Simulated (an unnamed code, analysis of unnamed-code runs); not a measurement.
**Vibrations at F_i in K2TiF6 (P-3m1)**

Aim: the vibrational modes that F_i brings to K2TiF6 (P-3m1) at charge 0. Model: a cell of 54 host atoms with 1 F put in, relaxed beforehand.

Program: the unnamed code. Level of theory: plane-wave PAW DFT, r2SCAN; finite-displacement force constants among the atoms nearest to a defect, the others at rest; PAW set soft_1. Results are calculated unless marked as measured.

## Step 1: The starting structure

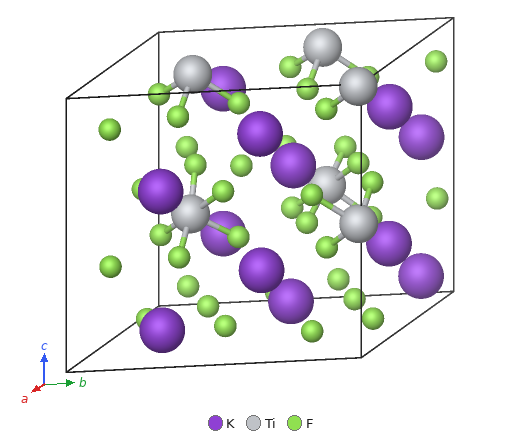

The starting structure, seen slightly off an axis (potassium purple, titanium light grey, fluorine green).

The cell holds 55 atoms: 12 K, 6 Ti and 37 F. Cell: a = 9.876 Å, b = 9.876 Å, c = 9.207 Å, α = 90.0°, β = 90.0°, γ = 120.0°. It derives from K2TiF6 (space group P-3m1). Nearest the centre at fractional (0.180, 0.846, 0.011): F55 at 1.22 Å, F37 at 1.95 Å, F41 at 1.95 Å, K5 at 2.07 Å, K28 at 2.41 Å, F25 at 2.49 Å, F22 at 2.50 Å, Ti7 at 3.01 Å.

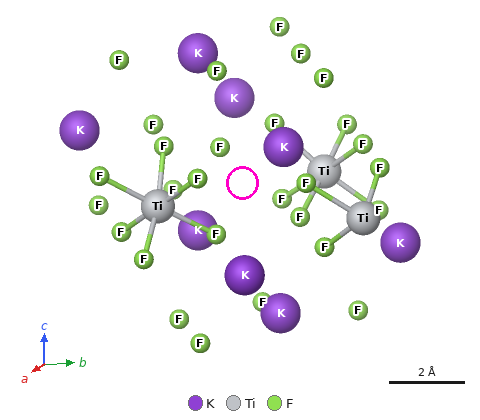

The atoms within 5 Å of the centre. A ring marks the centre wherever it is empty.

The cell's shortest repeat is 9.2 Å.

## Step 2: Vibrational modes, charge 0, moment 1

Displacing only the atoms next to the defect is far cheaper than the whole cell and serves for modes that stay there; each atom costs up to six self-consistent solves.

The 9 atoms nearest to the defect's starting centre are displaced in turn, the others stay at rest.

File phon.q0_M1/input.yaml:

```yaml
crystal:
  lattice:
    - [8.55307385, 4.93811949, 0.0]
    - [-8.55307385, 4.93811949, 0.0]
    - [0.0, 0.0, 9.20712616]
  atoms:
    - { symbol: K, position: [-0.00129335907, 0.66518333842, 0.36471197276] }
    - { symbol: K, position: [0.33336157198, 0.33446496937, 0.34381194533] }
    - { symbol: K, position: [0.66786866808, -0.00020336319, 0.34376189974] }
    - { symbol: K, position: [-0.00299141226, 0.33661783697, 0.15110454113] }
    - { symbol: K, position: [0.34453536891, 0.01123165469, 0.14944305364] }
    - { symbol: K, position: [0.67043963858, 0.66356577471, 0.1517327693] }
    - { symbol: Ti, position: [-0.00201657397, 0.01544467989, -0.00753529847] }
    - { symbol: Ti, position: [0.34962756533, 0.66451528968, -0.00766822063] }
    - { symbol: Ti, position: [0.66738162704, 0.33386180786, -0.0021791208] }
    - { symbol: F, position: [0.15659534705, 0.00027672635, 0.38404103235] }
    - { symbol: F, position: [0.48956109473, 0.66570721709, 0.38137893101] }
    - { symbol: F, position: [0.82270994576, 0.33111781752, 0.38598928405] }
    - { symbol: F, position: [-0.00078207436, 0.15613372264, 0.38087167929] }
    - { symbol: F, position: [0.33353713676, 0.82303538512, 0.38454177647] }
    - { symbol: F, position: [0.66456857849, 0.48929699597, 0.38616447932] }
    - { symbol: F, position: [0.17407583368, 0.50228011731, 0.39553486524] }
    - { symbol: F, position: [0.50746135029, 0.17391899754, 0.38660243378] }
    - { symbol: F, position: [0.83575594037, 0.84079983427, 0.39497256323] }
    - { symbol: F, position: [0.1575926299, 0.17270458004, 0.10447059528] }
    - { symbol: F, position: [0.50673767755, 0.82373947114, 0.10464509599] }
    - { symbol: F, position: [0.81900653601, 0.48557179157, 0.11751284663] }
    - { symbol: F, position: [0.20280575137, 0.63485873903, 0.13753075363] }
    - { symbol: F, position: [0.50752675917, 0.32930507617, 0.11042418356] }
    - { symbol: F, position: [0.84053729843, 0.02914656829, 0.09409686491] }
    - { symbol: F, position: [-0.03144569476, 0.86830410924, 0.13648644362] }
    - { symbol: F, position: [0.36308108325, 0.50701376705, 0.0941986229] }
    - { symbol: F, position: [0.66314049724, 0.17398149742, 0.11021840267] }
    - { symbol: K, position: [-0.00117085878, 0.66569052779, 0.83530936738] }
    - { symbol: K, position: [0.33801552096, 0.33339243382, 0.84503236007] }
    - { symbol: K, position: [0.66742797454, 0.00479260402, 0.84504289561] }
    - { symbol: K, position: [0.00290070728, 0.33689716114, 0.64530450325] }
    - { symbol: K, position: [0.33302074135, -0.00044811007, 0.65087271223] }
    - { symbol: K, position: [0.67051548475, 0.66940260967, 0.64484860824] }
    - { symbol: Ti, position: [0.0011177544, 0.00281124928, 0.49810116395] }
    - { symbol: Ti, position: [0.33619201855, 0.66758663969, 0.49855348794] }
    - { symbol: Ti, position: [0.66506423138, 0.33152488261, 0.49878189603] }
    - { symbol: F, position: [0.15419956012, -0.00245900049, 0.89503410794] }
    - { symbol: F, position: [0.50298809472, 0.67369314125, 0.87040933041] }
    - { symbol: F, position: [0.82735296293, 0.3363521567, 0.88616883434] }
    - { symbol: F, position: [0.00727905517, 0.16919880426, 0.87057959525] }
    - { symbol: F, position: [0.33165906548, 0.82074048625, 0.89539025178] }
    - { symbol: F, position: [0.6695262847, 0.49359204841, 0.88614661324] }
    - { symbol: F, position: [0.18421643656, 0.51166676785, 0.88353253922] }
    - { symbol: F, position: [0.51049143469, 0.17688561697, 0.88179865156] }
    - { symbol: F, position: [0.84521771928, 0.85062887634, 0.88284440116] }
    - { symbol: F, position: [0.16117216533, 0.16089453729, 0.60892962823] }
    - { symbol: F, position: [0.49437748678, 0.82774351625, 0.60927092478] }
    - { symbol: F, position: [0.82488895261, 0.49138740728, 0.61006572885] }
    - { symbol: F, position: [0.17973635499, 0.67028206787, 0.6133220248] }
    - { symbol: F, position: [0.50929698469, 0.33281173637, 0.61295795363] }
    - { symbol: F, position: [0.84801355336, 0.0083164864, 0.6135469959] }
    - { symbol: F, position: [0.00379929208, 0.84613599218, 0.61253711821] }
    - { symbol: F, position: [0.34177341419, 0.51449921807, 0.61398286007] }
    - { symbol: F, position: [0.66652144326, 0.17594977871, 0.61300339055] }
    - { symbol: F, position: [0.09087361596, 0.75569217902, 0.1010656182] }
  host:
    repeats: [1, 1, 2]
    atoms:
      - { symbol: K, position: [0.0, 0.66666667, 0.70030452] }
      - { symbol: K, position: [0.33333333, 0.33333333, 0.70030452] }
      # ... 25 more atoms of the perfect host
basis:
  ecutwfc: 500
  xc_grid: 2
hamiltonian:
  xc: r2scan
  pseudopotentials: { kind: paw, paw: { folder: soft_1 } }
kpoints:
  mp_grid: { grid: [1, 1, 1] }
magnetization:
  spin_polarized: true
  initial_magnetization: 1
  spin_locking: { lock_magnetization: hard }
scf:
  occupations: { method: fermi_dirac, width: 0.01 }
  max_iter: 100
output: {}
checkpoint:
  read: "../q0_M1.relax_smeared.run"
  write: "../phon.q0_M1.run"
  compress: false
  write_wavefunctions: false
  write_every: 100000
phonons:
  supercell: [1, 1, 1]
  displaced_sites: [4, 6, 7, 21, 24, 27, 36, 40, 54]
```

On the command line:

```bash
> dft run input.yaml --threads 4 --pin off --max-ram 11304MiB --backend cpu --events-out ev --progress --plain --runs-dir out
```

Numbers of over 12 decimals in the logs are rounded to 6 here.

The log of the run:

```text
[... repeated set-up lines and file paths are left out, and long positions are rounded to six places ...]
Warning: basis.xc_grid 2: finite-displacement phonons take 5 at the least, and a number is run as typed, so the frequencies can be off [figures from the program's tests cut]
Warning: This run holds its total moment fixed (magnetization.spin_locking.lock_magnetization: hard) and mixes its density by anderson or broyden (scf.mixing.algorithm, typed or taken by auto). [...]
Engine: dft, aarch64-unknown-linux-gnu
Pseudopotentials: kind: paw
Pseudopotential: K, paw, valence charge 9, recommended cutoff 500 eV (meta_gga), soft_1/K.paw
Pseudopotential: Ti, paw, valence charge 12, recommended cutoff 500 eV (meta_gga), soft_1/Ti.paw
Pseudopotential: F, paw, valence charge 7, recommended cutoff 500 eV (meta_gga), soft_1/F.paw
Functional definition: r2SCAN
  parameter k0 = 0.174
  parameter k1 = 0.065
  parameter a1 = 4.9479
  exchange = r2scan_x(k0 = k0, k1 = k1, a1 = a1)
  correlation = r2scan_c
Crystal: 55 atoms, lattice volume = 777.746 Å³
Basis set: ecut = 500 eV, 19761 PW (Γ), exchange–correlation on 150×150×144 points (8 copies of the dense FFT grid, shifted against one another)
Bands: 275, of which v1, the nominal top of the filled ones, is band 220 counted from 1 (219 counted from 0)
Symmetry: 1 space group operations
k-points: 1
Non-local potential: K, projectors of the file, l = 0: 3, l = 1: 2, l = 2: 2
Non-local potential: Ti, projectors of the file, l = 0: 3, l = 1: 2, l = 2: 3, l = 3: 1
Non-local potential: F, projectors of the file, l = 0: 2, l = 1: 2, l = 2: 1
PAW form: soft (Blöchl's): semilocal exchange-correlation on the pseudo side does not see the compensation charge
PAW frozen core: K, regenerated for the run's functional (the file was generated under x = pbe(κ = 0.804, μ = 0.219515), c = pbe(β = 0.066725))
PAW frozen core: Ti, regenerated for the run's functional (the file was generated under x = pbe(κ = 0.804, μ = 0.219515), c = pbe(β = 0.066725))
PAW frozen core: F, regenerated for the run's functional (the file was generated under x = pbe(κ = 0.804, μ = 0.219515), c = pbe(β = 0.066725))
PAW one-centre angular grid: K, 302 points (default); XC on 160 Gauss nodes
PAW one-centre angular grid: Ti, 590 points (default); XC on 160 Gauss nodes
PAW one-centre angular grid: F, 302 points (default); XC on 160 Gauss nodes
Initial density: read from a saved state, or passed on in memory by an earlier SCF of this step, an earlier step, the calling program or the single point that the run made first
Stability of the state it starts from, as read at its close in the collinear treatment: not read, because the mixer in use, unlike msr1, does not test its closes by its own steps (another_mixer); its run was given moments
Starting moments: Σ|m| = 1 μB on 55 of 55 sites; this step starts from the density that it was given
Initial wavefunctions: those read from a saved state, or passed on in memory by an earlier step or the calling program
Functional: x = r2scan, c = r2scan; τ floored in thin density (d = 2e-4 eV/Å³)
iter 1 solved again at ethr=7.00e-12 eV; its pass at ethr=3.10e-3 eV (dr2=3.07e-8 eV) is discarded
SCF iter   1: F=—  HF=-63579.523855 eV  |F-HF|=—  |Δ(HF+E_count)|=         —  Δρ=1.09e-6 (↑9.09e-7 ↓1.09e-6)  dr2=3.07e-8  dr2_τ=4.67e-10  dr2_m=2.79e-10  M=1.000 μB ∫|m|=1.120 μB  β_m=1.20  ethr=7.00e-12  ⟨swp⟩=1.5  Hψ=1545  notcnv=0
preconditioner: auto → Resta (q_TF=auto, 2.480 Å⁻¹)  ε∞=3.4  [insulator: Δε(μ)=2.614 eV  Ē_g=16.908 eV  σ=0.010 eV  W_gap=1.00  n_scr=198 (ndim 8)  ℏωp=26.3 eV  f_vac=0.079  D(μ)=0.00/eV (n_scr^D=0)  ε∞_Penn≈3.4]
spin=Collinear: Resta preconditioning applied to the charge; magnetization (m = ρ↑ − ρ↓) channel mixes plain (no charge-response kernel on spin).
[...]
SCF 54 converged in 5 iterations: F = -63579.523849 eV  dr2 = 4.33e-12
[...]
SCF 55 converged in 11 iterations: F = -63579.523837 eV  dr2 = 1.77e-12
[...]
SCF 56 converged in 5 iterations: F = -63579.523851 eV  dr2 = 4.15e-12
SCF converged after 2 iterations
Stability not checked: this state was not tested for a lower state beside it, because the mixer in use, unlike msr1, does not test its closes by its own steps (another_mixer; see scf.mixing.algorithm and scf.lower_state_search)
Magnetization: 1.0000 μB (220.0000 up, 219.0000 down)
Absolute magnetization: 1.1243 μB (∫|ρ↑−ρ↓|, with the PAW one-centre terms)
Spin contamination: 0.0044 ħ² per cell (⟨S²⟩ above its minimum at these occupations)
Per-site moments (μB) at R_I (Å): [(-0.000918263, 1.068234), (-1.0795414721750603e-5, 1.140807), (-9.58965375141956e-6, 1.139853), [... 52 left out ...]
Free energy (F): -63579.523855 eV
Harris-Foulkes:  -63579.523855 eV  (|F-HF|=7.28e-12)
Internal energy: -63579.523855 eV  (E = F + TS)
E sigma→0 (E₀):  -63579.523855 eV
Fermi energy:    2.781416 (↑ 4.139483, ↓ 2.681184) eV
--- Per-component energies (eV) ---
  E_band       = -4421.213086
  E_kinetic    = 12093.620401
  E_local      = -37073.501122  (includes V_loc(G=0)·N_el)
  E_nonlocal   = 3683.612848
  E_hartree    = 13962.012500
  E_xc         = -5128.944787
  E_vxc        = -7386.392151  (∫ρ·V_xc dr)
  E_paw        = -23411.964990  (= ΣΔE_a)
  E_vpaw       = -4168.956976  (= ΣTr[D̂ρ^β])
  E_aug_tail   = 0.010429  (compensation charges beyond the density's cutoff)
  E_vtau       = 506.368687  (kinetic-family band-sum trace: ∫τ·v_τ [+ j·A + Jᵃ·Aᵃ] dr)
  E_ewald      = -27699.332679
  E_core_change = -5.036454  (= ΣΔE_core)
  E_smearing   = -0.000000  (= −TS)
  E_closure    = -0.000000  (closes the sum)
  Σ components = -63579.523855   (vs F -63579.523855, Δ=0.00e0)
--- Forces (eV/Å), atoms counted from 1 ---
  atom   1  K     -0.00094572     0.00076859     0.00054850
  atom   2  K     -0.00114281    -0.00166587     0.00012077
  [... 2 atoms left out ...]
  atom   5  K      0.00063535    -0.00044241    -0.00142554
  [... 1 atom left out ...]
  atom   7  Ti     0.00117651     0.00277385    -0.00558641
  atom   8  Ti     0.00287340     0.00253194     0.00576117
  [... 10 atoms left out ...]
  atom  19  F     -0.00020508    -0.00190946     0.00211469
  [... 2 atoms left out ...]
  atom  22  F      0.00564135     0.00046646     0.00136335
  [... 2 atoms left out ...]
  atom  25  F      0.00492385     0.00164031     0.00262183
  [... 2 atoms left out ...]
  atom  28  K      0.00083204    -0.00063003    -0.00288633
  [... 8 atoms left out ...]
  atom  37  F      0.00407967    -0.00195067     0.00005058
  [... 3 atoms left out ...]
  atom  41  F     -0.00923726    -0.00215638    -0.00267505
  [... 13 atoms left out ...]
  atom  55  F     -0.00895431     0.00117763     0.00094818
  max |Σ_I F_I| component: 5.62e-3 eV/Å
--- Band table (eV) ---
  k-point 0 ↑: bands = ["-56.1073", "-56.0741", "-56.0739", "-56.0396", [... 267 left out ...] "13.7330", "13.7450", "13.8420", "13.9893"]
  k-point 0 ↓: bands = ["-56.1074", "-56.0742", "-56.0740", "-56.0408", [... 267 left out ...] "13.7340", "13.7459", "13.8479", "13.9947"]
--- Phonons: 54 displaced members + reference (amplitude 0.0025 Å, Σ member SCF iterations 460) ---
  symmetry images taken by strict's conditions (phonons.symmetry_images: auto; settled by no image being taken that strict refuses)
  force constants formed among 9 of 55 sites (K 4, Ti 6, Ti 7, F 21, F 24, K 27, F 36, F 40, F 54); the other 46 at rest. The modes move the named sites alone.
  the frequencies, the zero-point energy and the sums are of the block with the acoustic sum rule laid on its rows. Row sums over every site: 3.2e-2 eV/Å² at the most
  transpose residual: 2.9e-4 eV/Å²
  largest component of a force at the reference: 9.2e-3 eV/Å on a named site, 7.0e-3 eV/Å on a site at rest
  frequencies among the named sites at Γ of the cell (cm⁻¹): 89.63 101.17 105.92 115.70 119.41 123.91 142.64 167.96 176.45 198.93 204.25 208.21 213.58 235.54 251.90 273.41 278.50 311.14 333.60 351.68 369.05 422.67 432.36 504.59 557.63 571.39 586.84
  unstable modes among the named sites: 0
  frequencies as built, with no sum rule (cm⁻¹): 89.85 101.28 105.80 115.51 119.42 123.42 142.32 167.94 176.34 198.99 204.33 208.28 213.65 235.52 251.78 273.37 278.46 311.07 333.54 351.59 368.94 422.60 432.29 504.56 557.62 571.35 586.82
  zero-point energy: 0.461720 eV/cell   skipped modes (ω ≤ 0): 0
  not written: the harmonic force-constant file, the file of eigenvectors (these modes' are written with the force constants), the density of states and the dispersion, which are of every site
```

It took 22 min on 4 threads of Arm Neoverse V1, shared host; peak memory 2.2 GiB.

Frequencies (cm⁻¹): 90, 101, 106, 116, 119, 124, 143, 168, 176, 199, 204, 208, 214, 236, 252, 273, 278, 311, 334, 352, 369, 423, 432, 505, 558, 571, 587.

The highest modes, neighbours within 0.3 cm⁻¹ together, with the atoms that hold the largest share of the mass-weighted motion:

```csv
mode (cm⁻¹),modes,mostly on,share
587,1,4 F atoms,0.67
571,1,4 F atoms,0.63
558,1,2 F atoms,0.62
505,1,3 F atoms,0.58
432,1,2 Ti atoms,0.92
423,1,2 Ti atoms,0.97
369,1,3 F atoms,0.68
352,1,2 Ti atoms,0.57
334,1,4 F atoms,0.69
311,1,5 F atoms,0.60
278,1,4 F atoms,0.58
273,1,Ti7 and 5 F,0.83
```

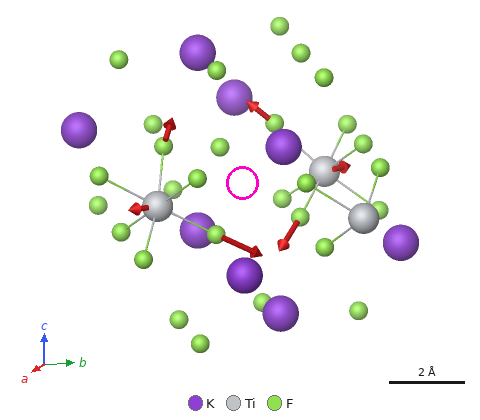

Displacements in the mode at 587 cm⁻¹; arrows are exaggerated. A ring marks the centre wherever it is empty.

## Step 3: Outcome

- atoms displaced: 9
- highest modes: 587, 571, 558, 505 cm⁻¹
- highest mode lies on: 4 F atoms, share 0.67

The highest mode among the displaced atoms lies at 587 cm⁻¹, with a share of 0.67 on 4 F atoms. No mode lies more than 3 % above the host's highest zone-centre mode (662 cm⁻¹, from a linear-response run of the host's unit cell, which may be at another functional or a lower cutoff, so it is good to some per cent); those near or below it would mix with host modes that the held atoms shut out, so they aren't local modes for certain. In the relaxed cell the nearest neighbours of F41 are Ti8 at 1.87 Å, F20 at 2.58 Å and F43 at 2.65 Å. Limits: harmonic modes at zero temperature, the far atoms held, one cell of 55 atoms sampled at the zone centre, and r2SCAN's own bond lengths, which move frequencies by a few per cent. The run warns that the grid of the exchange–correlation energy is coarse for finite displacements.

[Logs are printed without paths, hosts, clocks, repeated set-up lines and the standing remarks that a program may print on its own settings, such as how far it seeks lower states.]

[Hosts, paths, dates, database ids (printed as entryN), source tags and the programs' standing remarks are cut or masked in the printed files.]

[For some hosts the program warned that the k-mesh of the response run may be too coarse for force constants and the static dielectric constant; such warnings are not shown here.]
